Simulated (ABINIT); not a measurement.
**Hubbard response calculation of NiSb (part 1 of 4)**

- system: NiSb (P6₃/mmc, 4 atoms in the cell)
- method: Kohn-Sham DFT of a periodic cell, LDA, DFT+U, JTH PAW LDA v2.0, spin-polarised (ABINIT 10.8.3)

The structure derives from an entry of the Crystallography Open Database.

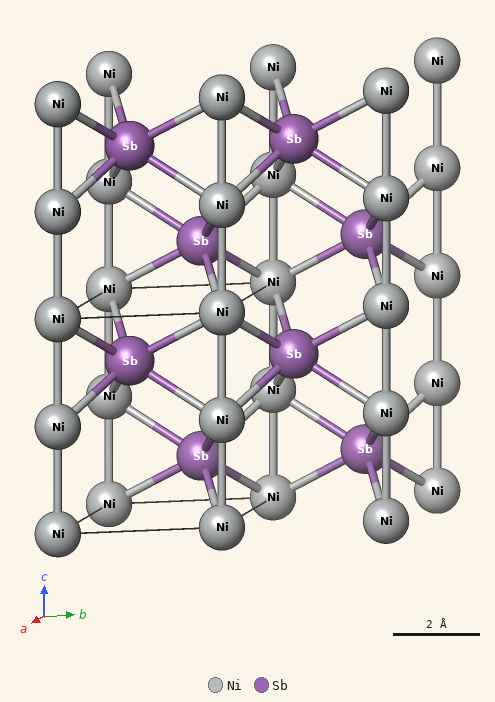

The structure as given in the input (ball-and-stick view of the cell of the calculation, repeated 1 × 2 × 2, seen slightly off an axis). An atom can appear more than once, as a periodic image. Near neighbours in the periodic cell (some may lie outside the picture): Ni has 2 Ni at 2.56 Å and 6 Sb at 2.60 Å; Sb has 6 Ni at 2.60 Å.

**Input file**
```
# Datasets
ndtset 3

# Pseudopotentials
pp_dirpath "./"
pseudos "Ni.LDA_PW-JTH.xml, Sb.LDA_PW-JTH.xml"

# Structure
acell 3*1.0 Angstrom
rprim
     3.9280000000     0.0000000000     0.0000000000
    -1.9640000000     3.4017477861     0.0000000000
     0.0000000000     0.0000000000     5.1200000000
ntypat 2
znucl 28 51
natom 4
typat 1 1 2 2
xred
            0.0            0.0            1/2
            0.0            0.0            0.0
            2/3            1/3            3/4
            1/3            2/3            1/4

# Plane-wave basis
ecut 41.0
pawecutdg 63.0

# k points
kptopt 2
ngkpt 4 4 2
nshiftk 1
shiftk 0.0 0.0 0.0

# Exchange and correlation
ixc 7

# Bands and occupations
nband 41
occopt 3
tsmear 0.00183747

# Spin
nsppol 2
spinat
     0.0000000000     0.0000000000     1.0000000000
     0.0000000000     0.0000000000     1.0000000000
     0.0000000000     0.0000000000     0.0000000000
     0.0000000000     0.0000000000     0.0000000000
nsym 1

# DFT+U
usepawu 1
lpawu 2 -1
upawu 2.0 0.0 eV
jpawu 0.0 0.0 eV
dmatpuopt 3

# SCF cycle
nstep 120
tolvrs 1.0e-9

# Output
prteig 0
prtebands 0
prtden 0
prtwf 0

# Linear response
irdwfk 1
macro_uj 1
pawujat 1
pawujv1 -0.1 eV
pawujv2 0.05 eV
pawujv3 0.1 eV
```

**File gs.abi**
```
# Pseudopotentials
pp_dirpath "./"
pseudos "Ni.LDA_PW-JTH.xml, Sb.LDA_PW-JTH.xml"

# Structure
acell 3*1.0 Angstrom
rprim
     3.9280000000     0.0000000000     0.0000000000
    -1.9640000000     3.4017477861     0.0000000000
     0.0000000000     0.0000000000     5.1200000000
ntypat 2
znucl 28 51
natom 4
typat 1 1 2 2
xred
            0.0            0.0            1/2
            0.0            0.0            0.0
            2/3            1/3            3/4
            1/3            2/3            1/4

# Plane-wave basis
ecut 41.0
pawecutdg 63.0

# k points
kptopt 2
ngkpt 4 4 2
nshiftk 1
shiftk 0.0 0.0 0.0

# Exchange and correlation
ixc 7

# Bands and occupations
nband 41
occopt 3
tsmear 0.00183747

# Spin
nsppol 2
spinat
     0.0000000000     0.0000000000     1.0000000000
     0.0000000000     0.0000000000     1.0000000000
     0.0000000000     0.0000000000     0.0000000000
     0.0000000000     0.0000000000     0.0000000000
nsym 1

# DFT+U
usepawu 1
lpawu 2 -1
upawu 2.0 0.0 eV
jpawu 0.0 0.0 eV
dmatpuopt 3

# SCF cycle
nstep 120
tolvrs 1.0e-9

# Output
prteig 0
prtebands 0
prtden 0
```

Machine: 1 thread of Intel Xeon (Sapphire Rapids), 32 GiB of memory available, shared host.

Run as:
```bash
abinit gs.abi > log 2>&1
ln -s gso_WFK runi_DS1_WFK
ln -s gso_WFK runi_DS2_WFK
ln -s gso_WFK runi_DS3_WFK
abinit run.abi > log 2>&1
lruj runo_DS1_LRUJ.nc runo_DS2_LRUJ.nc runo_DS3_LRUJ.nc > lruj.log 2>&1
```

**Output**
```
.Version 10.8.3 of ABINIT
 DATASET    1 : space group P1 (#  1); Bravais aP (primitive triclinic)
================================================================================
 Values of the parameters that define the memory need for DATASET  1.
     intxc =       0    ionmov =       0      iscf =      17    lmnmax =      18
     lnmax =       6     mgfft =      60  mpssoang =       3    mqgrid =    3458
     natom =       4  nloc_mem =       2    nspden =       2   nspinor =       1
    nsppol =       2      nsym =       1    n1xccc =       1    ntypat =       2
    occopt =       3   xclevel =       1
       mpw =        5800          nfft =      121500          nkpt =          20
 PAW method is used; the additional fine FFT grid is defined by:
   mgfftf=        72    nfftf =    209952
================================================================================
================================================================================

 DATASET    2 : space group P1 (#  1); Bravais aP (primitive triclinic)
================================================================================
 Values of the parameters that define the memory need for DATASET  2.
     intxc =       0    ionmov =       0      iscf =      17    lmnmax =      18
     lnmax =       6     mgfft =      60  mpssoang =       3    mqgrid =    3458
     natom =       4  nloc_mem =       2    nspden =       2   nspinor =       1
    nsppol =       2      nsym =       1    n1xccc =       1    ntypat =       2
    occopt =       3   xclevel =       1
       mpw =        5800          nfft =      121500          nkpt =          20
 PAW method is used; the additional fine FFT grid is defined by:
   mgfftf=        72    nfftf =    209952
================================================================================
================================================================================

 DATASET    3 : space group P1 (#  1); Bravais aP (primitive triclinic)
================================================================================
 Values of the parameters that define the memory need for DATASET  3.
     intxc =       0    ionmov =       0      iscf =      17    lmnmax =      18
     lnmax =       6     mgfft =      60  mpssoang =       3    mqgrid =    3458
     natom =       4  nloc_mem =       2    nspden =       2   nspinor =       1
    nsppol =       2      nsym =       1    n1xccc =       1    ntypat =       2
    occopt =       3   xclevel =       1
       mpw =        5800          nfft =      121500          nkpt =          20
 PAW method is used; the additional fine FFT grid is defined by:
   mgfftf=        72    nfftf =    209952
================================================================================
================================================================================

--------------------------------------------------------------------------------
------------- Echo of variables that govern the present computation ------------
--------------------------------------------------------------------------------
 -outvars: echo values of preprocessed input variables --------
            acell      1.8897261259E+00  1.8897261259E+00  1.8897261259E+00 Bohr
              amu      5.86900000E+01  1.21753000E+02
         atvshift1      -0.00367   -0.00367   -0.00367   -0.00367   -0.00367
                        -0.00367   -0.00367   -0.00367   -0.00367   -0.00367
                         0.00000    0.00000    0.00000    0.00000    0.00000
                         0.00000    0.00000    0.00000    0.00000    0.00000
                         0.00000    0.00000    0.00000    0.00000    0.00000
                         0.00000    0.00000    0.00000    0.00000    0.00000
                         0.00000    0.00000    0.00000    0.00000    0.00000
                         0.00000    0.00000    0.00000    0.00000    0.00000
         atvshift2       0.00184    0.00184    0.00184    0.00184    0.00184
                         0.00184    0.00184    0.00184    0.00184    0.00184
                         0.00000    0.00000    0.00000    0.00000    0.00000
                         0.00000    0.00000    0.00000    0.00000    0.00000
                         0.00000    0.00000    0.00000    0.00000    0.00000
                         0.00000    0.00000    0.00000    0.00000    0.00000
                         0.00000    0.00000    0.00000    0.00000    0.00000
                         0.00000    0.00000    0.00000    0.00000    0.00000
         atvshift3       0.00367    0.00367    0.00367    0.00367    0.00367
                         0.00367    0.00367    0.00367    0.00367    0.00367
                         0.00000    0.00000    0.00000    0.00000    0.00000
                         0.00000    0.00000    0.00000    0.00000    0.00000
                         0.00000    0.00000    0.00000    0.00000    0.00000
                         0.00000    0.00000    0.00000    0.00000    0.00000
                         0.00000    0.00000    0.00000    0.00000    0.00000
                         0.00000    0.00000    0.00000    0.00000    0.00000
           diemix      4.50000000E-01
        dmatpuopt           3
             ecut      4.10000000E+01 Hartree
           irdwfk           1
              ixc           7
           jdtset        1    2    3
           kptopt           2
         kptrlatt        4    0    0      0    4    0      0    0    2
          kptrlen      1.93507955E+01
            lpawu           2      -1
         macro_uj        1
            natom           4
            nband          41
        natvshift        5
           ndtset           3
            ngfft          45      45      60
          ngfftdg          54      54      72
             nkpt          20
           nspden           2
           nsppol           2
            nstep         120
             nsym           1
           ntypat           2
           occopt           3
        pawecutdg      6.30000000E+01 Hartree
           pawujv1    -3.6749322176E-03 Hartree
           pawujv2     1.8374661088E-03 Hartree
           pawujv3     3.6749322176E-03 Hartree
           prtden           0
        prtebands           0
           prteig           0
            prtwf           0
            rprim      3.9280000000E+00  0.0000000000E+00  0.0000000000E+00
                      -1.9640000000E+00  3.4017477861E+00  0.0000000000E+00
                       0.0000000000E+00  0.0000000000E+00  5.1200000000E+00
          spgroup           1
           spinat      0.0000000000E+00  0.0000000000E+00  1.0000000000E+00
                       0.0000000000E+00  0.0000000000E+00  1.0000000000E+00
                       0.0000000000E+00  0.0000000000E+00  0.0000000000E+00
                       0.0000000000E+00  0.0000000000E+00  0.0000000000E+00
           tolvrs      1.00000000E-09
           tsmear      1.83747000E-03 Hartree
            typat      1  1  2  2
            upawu      7.34986444E-02  0.00000000E+00 Hartree
          usepawu           1
           useylm           1
           xangst      0.0000000000E+00  0.0000000000E+00  2.5600000000E+00
                       0.0000000000E+00  0.0000000000E+00  0.0000000000E+00
                       1.9640000000E+00  1.1339159287E+00  3.8400000000E+00
                       1.0093941279E-16  2.2678318574E+00  1.2800000000E+00
            xcart      0.0000000000E+00  0.0000000000E+00  4.8376988823E+00
                       0.0000000000E+00  0.0000000000E+00  0.0000000000E+00
                       3.7114221113E+00  2.1427905550E+00  7.2565483235E+00
                       1.9074784548E-16  4.2855811101E+00  2.4188494412E+00
             xred      0.0000000000E+00  0.0000000000E+00  5.0000000000E-01
                       0.0000000000E+00  0.0000000000E+00  0.0000000000E+00
                       6.6666666667E-01  3.3333333333E-01  7.5000000000E-01
                       3.3333333333E-01  6.6666666667E-01  2.5000000000E-01
            znucl       28.00000   51.00000

================================================================================

 chkinp: Checking input parameters for consistency, jdtset=   1.

 chkinp: Checking input parameters for consistency, jdtset=   2.

 chkinp: Checking input parameters for consistency, jdtset=   3.

================================================================================
== DATASET  1 ==================================================================

--- !DatasetInfo
iteration_state: {dtset: 1, }
dimensions: {natom: 4, nkpt: 20, mband: 41, nsppol: 2, nspinor: 1, nspden: 2, mpw: 5800, }
cutoff_energies: {ecut:  41.0, pawecutdg:  63.0, }
electrons: {nelect:   6.60000000E+01, charge:   0.00000000E+00, occopt:   3.00000000E+00, tsmear:   1.83747000E-03, }
meta: {optdriver: 0, ionmov: 0, optcell: 0, iscf: 17, paral_kgb: 0, }
...

 Exchange-correlation functional for the present dataset will be:
  LDA: Perdew-Wang 92 LSD fit to Ceperley-Alder data - ixc=7
  J.P.Perdew and Y.Wang, PRB 45, 13244 (1992)

 Real(R)+Recip(G) space primitive vectors, cartesian coordinates (Bohr,Bohr^-1):
 R(1)=  7.4228442  0.0000000  0.0000000  G(1)=  0.1347192  0.0777802  0.0000000
 R(2)= -3.7114221  6.4283717  0.0000000  G(2)=  0.0000000  0.1555604  0.0000000
 R(3)=  0.0000000  0.0000000  9.6753978  G(3)=  0.0000000  0.0000000  0.1033549
 Unit cell volume ucvol=  4.6167903E+02 bohr^3
 Angles (23,13,12)=  9.00000000E+01  9.00000000E+01  1.20000000E+02 degrees

 Coarse grid specifications (used for wave-functions):

 getcut: wavevector=  0.0000  0.0000  0.0000  ngfft=  45  45  60
         ecut(hartree)=     41.000   => boxcut(ratio)=   2.05648

 Fine grid specifications (used for densities):

 getcut: wavevector=  0.0000  0.0000  0.0000  ngfft=  54  54  72
         ecut(hartree)=     63.000   => boxcut(ratio)=   2.03651

--- Pseudopotential description ------------------------------------------------
- pspini: atom type   1  psp file is ./Ni.LDA_PW-JTH.xml
 Pseudopotential format is: paw10
 basis_size (lnmax)=  6 (lmn_size= 18), orbitals=   0   0   1   1   2   2
 Spheres core radius: rc_sph= 1.81432190
 Shapefunction is SIN type: shapef(r)=[sin(pi*r/rshp)/(pi*r/rshp)]**2
 Radius for shape functions =  1.60094920
 Compensation charge density is not taken into account in XC energy/potential

- pspini: atom type   2  psp file is ./Sb.LDA_PW-JTH.xml
 Pseudopotential format is: paw10
 basis_size (lnmax)=  6 (lmn_size= 18), orbitals=   0   0   1   1   2   2
 Spheres core radius: rc_sph= 2.40089151
 Shapefunction is BESSEL type: shapef(r,l)=aa(1,l)*jl(q(1,l)*r)+aa(2,l)*jl(q(2,l)*r)
 Radius for shape functions =  2.00542650
 Compensation charge density is not taken into account in XC energy/potential

   5.99892232E+03                                ecore*ucvol(ha*bohr**3)
--------------------------------------------------------------------------------

-inwffil : will read wavefunctions from disk file runi_DS1_WFK

 ******************************************
 DFT+U Method used: FLL
 ******************************************

================================================================================

--- !BeginCycle
iteration_state: {dtset: 1, }
solver: {iscf: 17, nstep: 120, nline: 4, wfoptalg: 10, }
tolerances: {tolvrs: 1.00E-09, }
...

     iter   Etot(hartree)      deltaE(h)  residm     nres2   difmagsph maxmagsph
 ETOT  1  -507.54135191077    -5.075E+02 3.591E-06 1.777E-01 3.385E-06 3.385E-06
 ETOT  2  -507.54209919291    -7.473E-04 3.856E-05 2.030E+00 8.440E-06 5.055E-06
 ETOT  3  -507.54121586538     8.833E-04 2.212E-04 1.869E-02 1.270E-05 1.155E-05
 ETOT  4  -507.54127104089    -5.518E-05 6.297E-06 1.573E-03 1.055E-05 5.171E-06
 ETOT  5  -507.54127047123     5.697E-07 3.360E-06 7.334E-05 3.215E-06 1.957E-06
 ETOT  6  -507.54127047861    -7.378E-09 1.619E-06 6.243E-05 2.732E-07 1.939E-06
 ETOT  7  -507.54127045522     2.339E-08 2.454E-06 2.714E-06 5.831E-07 1.356E-06
 ETOT  8  -507.54127045346     1.761E-09 1.283E-06 1.108E-07 2.807E-07 1.075E-06
 ETOT  9  -507.54127045349    -3.882E-11 2.421E-06 1.254E-07 1.820E-07 8.930E-07
 ETOT 10  -507.54127045345     4.735E-11 1.244E-06 1.238E-09 2.708E-07 6.221E-07
 ETOT 11  -507.54127045345    -7.105E-12 2.342E-06 4.771E-10 1.064E-07 5.157E-07

 At SCF step   11       nres2   =  4.77E-10 < tolvrs=  1.00E-09 =>converged.

 Cartesian components of stress tensor (hartree/bohr^3)
  sigma(1 1)=  1.78544290E-04  sigma(3 2)=  3.46372162E-12
  sigma(2 2)=  1.78543976E-04  sigma(3 1)= -5.08000320E-11
  sigma(3 3)=  1.74173264E-04  sigma(2 1)= -9.06829067E-11

--- !ResultsGS
iteration_state: {dtset: 1, }
comment   : Summary of ground state results
lattice_vectors:
- [  7.4228442,   0.0000000,   0.0000000, ]
- [ -3.7114221,   6.4283717,   0.0000000, ]
- [  0.0000000,   0.0000000,   9.6753978, ]
lattice_lengths: [   7.42284,    7.42284,    9.67540, ]
lattice_angles: [ 90.000,  90.000, 120.000, ] # degrees, (23, 13, 12)
lattice_volume:   4.6167903E+02
convergence: {deltae: -7.105E-12, res2:  4.771E-10, residm:  2.342E-06, diffor: null, }
etotal    :  -5.07541270E+02
entropy   :   0.00000000E+00
fermie    :   3.85807421E-01
cartesian_stress_tensor: # hartree/bohr^3
- [  1.78544290E-04,  -9.06829067E-11,  -5.08000320E-11, ]
- [ -9.06829067E-11,   1.78543976E-04,   3.46372162E-12, ]
- [ -5.08000320E-11,   3.46372162E-12,   1.74173264E-04, ]
pressure_GPa:  -5.2101E+00
xred      :
- [  0.0000E+00,   0.0000E+00,   5.0000E-01, Ni]
- [  0.0000E+00,   0.0000E+00,   0.0000E+00, Ni]
- [  6.6667E-01,   3.3333E-01,   7.5000E-01, Sb]
- [  3.3333E-01,   6.6667E-01,   2.5000E-01, Sb]
cartesian_forces: # hartree/bohr
- [ -9.13034581E-09,   2.31864133E-09,   7.34762529E-08, ]
- [  5.85717677E-09,   7.51243239E-09,  -4.61972816E-08, ]
- [  1.08702015E-08,  -1.00685577E-08,   3.03141149E-04, ]
- [ -7.59703245E-09,   2.37484027E-10,  -3.03168428E-04, ]
force_length_stats: {min:   4.71691847E-08, max:   3.03168428E-04, mean:   1.51607706E-04, }
...

 Integrated electronic and magnetization densities in atomic spheres:
 ------------------------------------------------------------------------------------------------------------
 Radius=ratsph(iatom), smearing ratsm=  0.0000. Diff(up-dn)=approximate z local magnetic moment.
    Atom    Radius    up_density   dn_density  Total(up+dn)  Diff(up-dn)
    1 Ni   1.81432     7.984116     7.984115     15.968231     0.000001
    2 Ni   1.81432     7.980491     7.980491     15.960982    -0.000000
    3 Sb   2.40089     6.258768     6.258768     12.517535     0.000000
    4 Sb   2.40089     6.258767     6.258768     12.517535    -0.000000
 ------------------------------------------------------------------------------------------------------------
  Sum:                28.482142    28.482142     56.964284     0.000000
 Total magnetization (from the atomic spheres):                0.000000
 Total magnetization (exact up - dn):                          0.000000

 ---------- DFT+U DATA ---------------------------------------------------

 ====== For Atom     1, occupations for correlated orbitals. lpawu =   2

 Atom   1. Occ. for lpawu and for spin  1 =   3.84652
 Atom   1. Occ. for lpawu and for spin  2 =   3.84652
 => On atom   1,  local Mag. for lpawu is       -0.000001

 == Occupation matrix for correlated orbitals:
```

The ABINIT run behind this (4 atoms in its input) took 34 min (wall time) on one thread of Intel Xeon Platinum 8488C (Sapphire Rapids). The machine was shared with other jobs, which can slow a run.
